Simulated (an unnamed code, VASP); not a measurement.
## NiI2 in two plane-wave programs

Wanted: the spread between two codes on one cell, functional and k mesh.

Calculated with the unnamed code; plane waves, with VASP 6.6.1 beside it; band structure at LDA, band structure at r2SCAN and band structure at PBEsol, spin-orbit coupling.

The database entry behind the starting cell differs from later determinations by our own check (c about 0.7 % short), so it need not match the best structure at ambient conditions.

### 1. Set-up

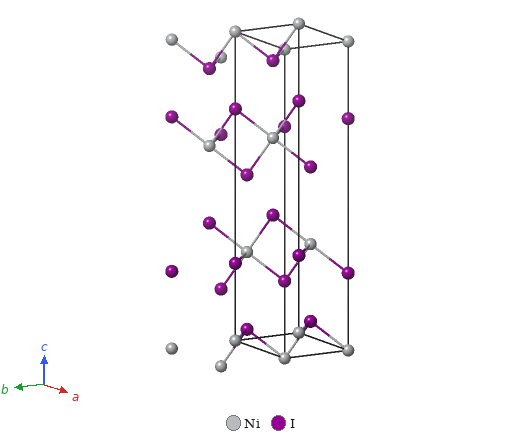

The starting structure, seen from a free direction (nickel light grey, iodine purple). 1×2×1 cells are drawn. This picture shows the conventional cell, with its axes. Bonds to atoms that aren't drawn are left out. Some periodic images of atoms are drawn too.

### 2. The unnamed code: band structure, LDA

The unnamed code runs on its default PAW (the set named soft_2) files.

Levels along a path test the potential and the projectors away from the mesh points.

input.yaml reads:

```yaml
crystal:
  lattice:
    - [1.9515, 1.1266990503, 6.5566666667]
    - [-1.9515, 1.1266990503, 6.5566666667]
    - [0.0, -2.2533981006, 6.5566666667]
  atoms:
    - { symbol: Ni, position: [0.0, 0.0, 0.0], spin: 1.0 }
    - { symbol: I, position: [0.25, 0.25, 0.25] }
    - { symbol: I, position: [0.75, 0.75, 0.75] }
hamiltonian:
  xc: lda
  pseudopotentials: { kind: paw }
magnetization:
  spin_polarized: true
kpoints:
  mp_grid: { grid: [4, 4, 4] }
  band_path:
    path:
      - [0.0, 0.0, 0.0]
      - [0.13333, 0.0, 0.0]
      - [0.3, 0.0, 0.0]
      - [0.46667, 0.0, 0.0]
      - [0.5, 0.03727, -0.03727]
      - [0.5, 0.09939, -0.09939]
      - [0.5, 0.16151, -0.16151]
      - [0.77183, 0.5, 0.22817]
      - [0.66728, 0.5, 0.33272]
      - [0.56273, 0.5, 0.43727]
      - [0.46667, 0.46667, 0.46667]
      - [0.3, 0.3, 0.3]
      - [0.13333, 0.13333, 0.13333]
      - [0.0, 0.0, 0.0]
      - [0.11439, 0.0, -0.11439]
      - [0.20591, 0.0, -0.20591]
      - [0.3203, 0.0, -0.3203]
      - [0.62546, 0.37454, 0.0]
      - [0.57318, 0.42682, 0.0]
      - [0.52091, 0.47909, 0.0]
      - [0.52091, 0.52091, 0.02485]
      - [0.57318, 0.57318, 0.08696]
      - [0.62546, 0.62546, 0.14908]
      - [0.64637, 0.64637, 0.20726]
      - [0.59409, 0.59409, 0.31181]
      - [0.54182, 0.54182, 0.41636]
      - [0.5, 0.0, 0.0]
      - [0.60455, 0.11439, 0.11439]
      - [0.7091, 0.22878, 0.22878]
      - [0.81365, 0.34318, 0.34318]
    npoints: 1
scf:
  occupations: { method: gaussian, width: 0.02 }
  n_extra_bands: 9
output:
  forces: true
  stress: true
  eigenvalues: true
```

Command:

```
dft run input.yaml --threads 2 --pin off --max-ram 4608MiB --backend cpu --events-out ev --progress --plain --runs-dir out
```

Numbers of over 12 decimals in the logs are rounded to 6 here.

The program printed:

```text
basis.fft_grid_basis auto: the FFT boxes are laid along the combinations [[1, 0, -1], [0, 1, -1], [0, 0, 1]] of the cell's own vectors, 3.903, 3.903 and 6.933 Å long. The dense box has 27×27×48 points. Along the cell's own vectors, as sized, it would have 48×48×48, 3.16 times as many. Of the 12 symmetry operations that the crystal satisfies within crystal.symmetry.tolerance (time reversal apart; of a slab, those that [...]
scf.n_extra_bands = 9 over 26 filled bands (N_el = 52.0): the run solves 35 bands
Engine: dft, aarch64-unknown-linux-gnu
Pseudopotentials: kind: paw
Pseudopotential: Ni, paw, valence charge 18, recommended cutoff 420 eV (normal), Ni.paw
Pseudopotential: I, paw, valence charge 17, recommended cutoff 420 eV (normal), I.paw
Functional definition: SPW92
  exchange = slater_x
  correlation = pw_c
Crystal: 3 atoms, lattice volume = 86.499 Å³
Basis set: ecut = 420 eV, 1737 PW (Γ), FFT grids on a1−a3, a2−a3, a3
Bands: 35, of which v1, the nominal top of the filled ones, is band 26 counted from 1 (25 counted from 0)
Symmetry: 12 space group operations
Space group: R-3m (ITA 166), of the structure as read, at distance tolerance 4.4e-5 Å
Magnetic group: BNS 166.97 (UNI 1327), of the structure as read, at distance tolerance 4.4e-5 Å
k-points: 13 of 64
Non-local potential: Ni, projectors of the file, l = 0: 3, l = 1: 2, l = 2: 3, l = 3: 1
Non-local potential: I, projectors of the file, l = 0: 2, l = 1: 2, l = 2: 2, l = 3: 2
PAW form: soft (Blöchl's): semilocal exchange-correlation on the pseudo side does not see the compensation charge
PAW frozen core: Ni, regenerated for the run's functional, and the local potential with it (the file was generated under x = pbe(κ = 0.804, μ = 0.219515), c = pbe(β = 0.066725))
PAW frozen core: I, regenerated for the run's functional, and the local potential with it (the file was generated under x = pbe(κ = 0.804, μ = 0.219515), c = pbe(β = 0.066725))
PAW one-centre angular grid: Ni, 590 points (default); XC on 64 Gauss nodes
PAW one-centre angular grid: I, 590 points (default); XC on 64 Gauss nodes
Initial density: superposition of atomic densities (chi_scale 0.1, normalization cell, long waves kept (reshape's long-wave potential 0.11 eV rms))
Starting moments: Σ|m| = 1 μB on 1 of 3 sites
Initial wavefunctions: pseudopotential atomic-orbital guess
Functional: x = slater, c = lda
SCF iter   1: F=—  HF=-20484.394517 eV  |F-HF|=—  |Δ(HF+E_count)|=         —  Δρ=1.15e-1 (↑3.20e-2 ↓1.15e-1)  dr2=2.36e1  dr2_m=1.52e0  M=0.156 μB ∫|m|=0.167 μB  β_m=0.30  ethr=3.10e-3  ⟨swp⟩=7.9  Hψ=4296  notcnv=0
Mixer restart at iter 1: flushing history
preconditioner: auto → Resta (q_TF=auto, 2.506 Å⁻¹)  ε∞=4.6  [insulator: Δε(μ)=0.041 eV  Ē_g=10.321 eV  σ=0.020 eV  W_gap=0.80  n_scr=28 (ndim 8)  ℏωp=19.6 eV  f_vac=0.046  D(μ)=3.84/eV (n_scr^D=28)  ε∞_Penn≈4.6]
spin=Collinear: Resta preconditioning applied to the charge; magnetization (m = ρ↑ − ρ↓) channel mixes plain (no charge-response kernel on spin).
SCF iter   2: F=—  HF=-20485.411740 eV  |F-HF|=—  |Δ(HF+E_count)|=    1.02e0  Δρ=3.61e-2 (↑1.32e-2 ↓3.61e-2)  dr2=1.15e0  dr2_m=2.09e-1  M=1.254 μB ∫|m|=1.262 μB  β_m=0.29  ethr=3.10e-3  ⟨swp⟩=4.0  Hψ=2225  notcnv=0  defer=84
SCF iter   3: F=—  HF=-20484.831949 eV  |F-HF|=—  |Δ(HF+E_count)|=   5.80e-1  Δρ=2.06e-2 (↑8.20e-3 ↓2.06e-2)  dr2=1.33e0  dr2_m=5.71e-2  M=0.834 μB ∫|m|=0.847 μB  β_m=0.39  ethr=2.21e-3  ⟨swp⟩=2.1  Hψ=1475  notcnv=0  defer=94
SCF iter   4: F=—  HF=-20484.970218 eV  |F-HF|=—  |Δ(HF+E_count)|=   1.38e-1  Δρ=1.65e-2 (↑1.20e-2 ↓1.65e-2)  dr2=2.48e-2  dr2_m=1.55e-1  M=1.298 μB ∫|m|=1.316 μB  β_m=0.32  ethr=2.21e-3  ⟨swp⟩=3.0  Hψ=1389  notcnv=0  defer=88
SCF iter   5: F=—  HF=-20484.927070 eV  |F-HF|=—  |Δ(HF+E_count)|=         —  Δρ=1.16e-2 (↑7.74e-3 ↓1.16e-2)  dr2=1.60e-2  dr2_m=6.99e-2  M=1.251 μB ∫|m|=1.273 μB  β_m=0.32  ethr=4.77e-5  ⟨swp⟩=2.4  Hψ=1358  notcnv=0  defer=93
Mixer restart at iter 5: flushing history
SCF iter   6: F=—  HF=-20484.943355 eV  |F-HF|=—  |Δ(HF+E_count)|=         —  Δρ=1.24e-2 (↑8.51e-3 ↓1.24e-2)  dr2=1.20e-2  dr2_m=8.46e-2  M=1.358 μB ∫|m|=1.381 μB  β_m=0.32  ethr=3.07e-5  ⟨swp⟩=2.0  Hψ=1157  notcnv=0  defer=93
Mixer restart at iter 6: flushing history
SCF iter   7: F=—  HF=-20484.952956 eV  |F-HF|=—  |Δ(HF+E_count)|=   9.60e-3  Δρ=9.46e-3 (↑6.79e-3 ↓9.46e-3)  dr2=7.12e-3  dr2_m=5.12e-2  M=1.374 μB ∫|m|=1.400 μB  β_m=0.62  ethr=2.31e-5  ⟨swp⟩=2.0  Hψ=1145  notcnv=0  defer=93
SCF iter   8: F=—  HF=-20484.972482 eV  |F-HF|=—  |Δ(HF+E_count)|=   1.95e-2  Δρ=9.57e-3 (↑4.54e-3 ↓9.57e-3)  dr2=2.37e-2  dr2_m=3.88e-2  M=1.615 μB ∫|m|=1.649 μB  β_m=0.77  ethr=1.37e-5  ⟨swp⟩=3.4  Hψ=1869  notcnv=0  defer=93
SCF iter   9: F=—  HF=-20484.967605 eV  |F-HF|=—  |Δ(HF+E_count)|=   4.88e-3  Δρ=2.71e-3 (↑2.71e-3 ↓2.33e-3)  dr2=8.29e-4  dr2_m=4.80e-3  M=1.622 μB ∫|m|=1.659 μB  β_m=0.88  ethr=1.37e-5  ⟨swp⟩=2.7  Hψ=1579  notcnv=0  defer=93
SCF iter  10: F=—  HF=-20484.967027 eV  |F-HF|=—  |Δ(HF+E_count)|=   5.78e-4  Δρ=3.61e-3 (↑1.90e-3 ↓3.61e-3)  dr2=3.37e-3  dr2_m=5.90e-3  M=1.622 μB ∫|m|=1.664 μB  β_m=0.88  ethr=1.60e-6  ⟨swp⟩=2.4  Hψ=1743  notcnv=0  defer=94
SCF iter  11: F=—  HF=-20484.968026 eV  |F-HF|=—  |Δ(HF+E_count)|=   1.00e-3  Δρ=9.50e-4 (↑2.34e-4 ↓9.50e-4)  dr2=9.44e-4  dr2_m=1.11e-4  M=1.607 μB ∫|m|=1.647 μB  β_m=0.83  ethr=1.60e-6  ⟨swp⟩=2.1  Hψ=1360  notcnv=0  defer=94
SCF iter  12: F=—  HF=-20484.968018 eV  |F-HF|=—  |Δ(HF+E_count)|=   8.68e-6  Δρ=3.14e-4 (↑1.79e-4 ↓3.14e-4)  dr2=1.69e-5  dr2_m=4.73e-5  M=1.612 μB ∫|m|=1.652 μB  β_m=0.75  ethr=1.60e-6  ⟨swp⟩=2.0  Hψ=1101  notcnv=0  defer=94
SCF iter  13: F=—  HF=-20484.968013 eV  |F-HF|=—  |Δ(HF+E_count)|=   4.38e-6  Δρ=1.51e-5 (↑1.51e-5 ↓1.51e-5)  dr2=8.59e-7  dr2_m=4.00e-9  M=1.612 μB ∫|m|=1.652 μB  β_m=0.83  ethr=3.25e-8  ⟨swp⟩=2.0  Hψ=1211  notcnv=0  defer=94
SCF iter  14: F=—  HF=-20484.968014 eV  |F-HF|=—  |Δ(HF+E_count)|=   2.08e-7  Δρ=3.97e-5 (↑1.69e-5 ↓3.97e-5)  dr2=5.50e-7  dr2_m=6.21e-7  M=1.612 μB ∫|m|=1.652 μB  β_m=0.83  ethr=1.65e-9  ⟨swp⟩=1.8  Hψ=970  notcnv=0  defer=94
SCF iter  15: F=—  HF=-20484.968014 eV  |F-HF|=—  |Δ(HF+E_count)|=   1.83e-8  Δρ=7.14e-6 (↑3.73e-6 ↓7.14e-6)  dr2=1.51e-8  dr2_m=2.26e-8  M=1.612 μB ∫|m|=1.652 μB  β_m=0.82  ethr=1.06e-9  ⟨swp⟩=2.0  Hψ=1073  notcnv=0  defer=94
SCF iter  16: F=-20484.968014 eV  HF=-20484.968014 eV  |F-HF|=1.62e-8  |Δ(HF+E_count)|=   1.62e-9  Δρ=5.38e-6 (↑1.04e-6 ↓5.38e-6)  dr2=1.88e-8  dr2_m=7.74e-9  M=1.612 μB ∫|m|=1.652 μB  ethr=2.90e-11  ⟨swp⟩=11.0  Hψ=4665  notcnv=0
SCF 1 converged in 16 iterations: F = -20484.968014 eV  dr2 = 1.88e-8
  greatest PAW one-centre occupation: 1.003 electrons in one spin orbital (limit 2), on the Ni atom at site 0 (counted from 0), in its partial waves of l = 1
NSCF: frozen V_eff on 30 k-points
SCF converged after 16 iterations
Magnetization: 1.6119 μB (26.8060 up, 25.1940 down)
Absolute magnetization: 1.6525 μB (∫|ρ↑−ρ↓|, with the PAW one-centre terms)
Spin contamination: 0.0111 ħ² per cell (⟨S²⟩ above its minimum at these occupations)
Per-site moments (μB) at R_I (Å): [(1.062882, 1.149438), (0.180799, 1.149438), (0.180799, 1.149438)]
Free energy (F): -20484.968014 eV
Harris-Foulkes:  -20484.968014 eV  (|F-HF|=1.62e-8)
Internal energy: -20484.967166 eV  (E = F + TS)
E sigma→0 (E₀):  -20484.967590 eV
Entropy (-TS):   -0.000848 eV (-0.283 meV/atom)
Fermi energy:    8.088226 eV
--- Per-component energies (eV) ---
  E_band       = -1157.789588
  E_kinetic    = 659.488229
  E_local      = -9058.487592  (includes V_loc(G=0)·N_el)
  E_nonlocal   = 475.498546
  E_hartree    = 4251.903159
  E_xc         = -336.061220
  E_vxc        = -362.693411  (∫ρ·V_xc dr)
  E_paw        = -10888.827650  (= ΣΔE_a)
  E_vpaw       = -1375.391147  (= ΣTr[D̂ρ^β])
  E_aug_tail   = 0.000517  (compensation charges beyond the density's cutoff)
  E_ewald      = -5590.477706
  E_core_change = 1.996551  (= ΣΔE_core)
  E_smearing   = -0.000848  (= −TS)
  E_closure    = -0.000000  (closes the sum)
  Σ components = -20484.968014   (vs F -20484.968014, Δ=0.00e0)
--- Forces (eV/Å), atoms counted from 1 ---
  atom   1  Ni    -0.00000000     0.00000000     0.00000000
  atom   2  I      0.00000000    -0.00000000     1.20609564
  atom   3  I     -0.00000000     0.00000000    -1.20609564
  max |Σ_I F_I| component: 6.11e-30 eV/Å
--- Stress (GPa, compression-positive) ---
       -5.260472       0.000000       0.000000
        0.000000      -5.260472      -0.000000
        0.000000      -0.000000      -7.567464
  P = ⅓ Tr σ = -6.0295 GPa (-60.295 kbar)
--- Band table (eV; the first three rows and the last of 26) ---
  k-point 0 ↑: bands = [... 22 lower, 7.2165, 7.3909, 7.3909, 8.1114, 8.1114, 11.2842, 12.4387, 14.4336, ... 5 higher]
  k-point 1 ↑: bands = [... 22 lower, 6.2663, 6.7009, 7.0252, 7.6127, 7.7750, 12.0025, 13.3829, 14.6700, ... 5 higher]
  k-point 2 ↑: bands = [... 22 lower, 6.1771, 6.4787, 6.5817, 7.2650, 7.6545, 11.2747, 12.5627, 14.5148, ... 5 higher]
  k-point 12 ↓: bands = [... 22 lower, 7.1736, 7.3446, 7.3446, 8.9455, 8.9455, 12.8375, 12.9823, 14.8719, ... 5 higher]
```

The job ended after 12 s (2 threads of Arm Neoverse N1, shared host; peak memory 0.36 GiB; 22 s of CPU time).

(Part 1 of 3 ends here.)

[Lines on the potential files, build, host, timing and source positions are cut from VASP's logs without a mark.]

[Logs are printed without paths, hosts, clocks, repeated set-up lines and the standing remarks that a program may print on its own settings, such as how far it seeks lower states.]

[Hosts, paths, dates, database ids (printed as entryN), source tags and the programs' standing remarks are cut or masked in the printed files.]
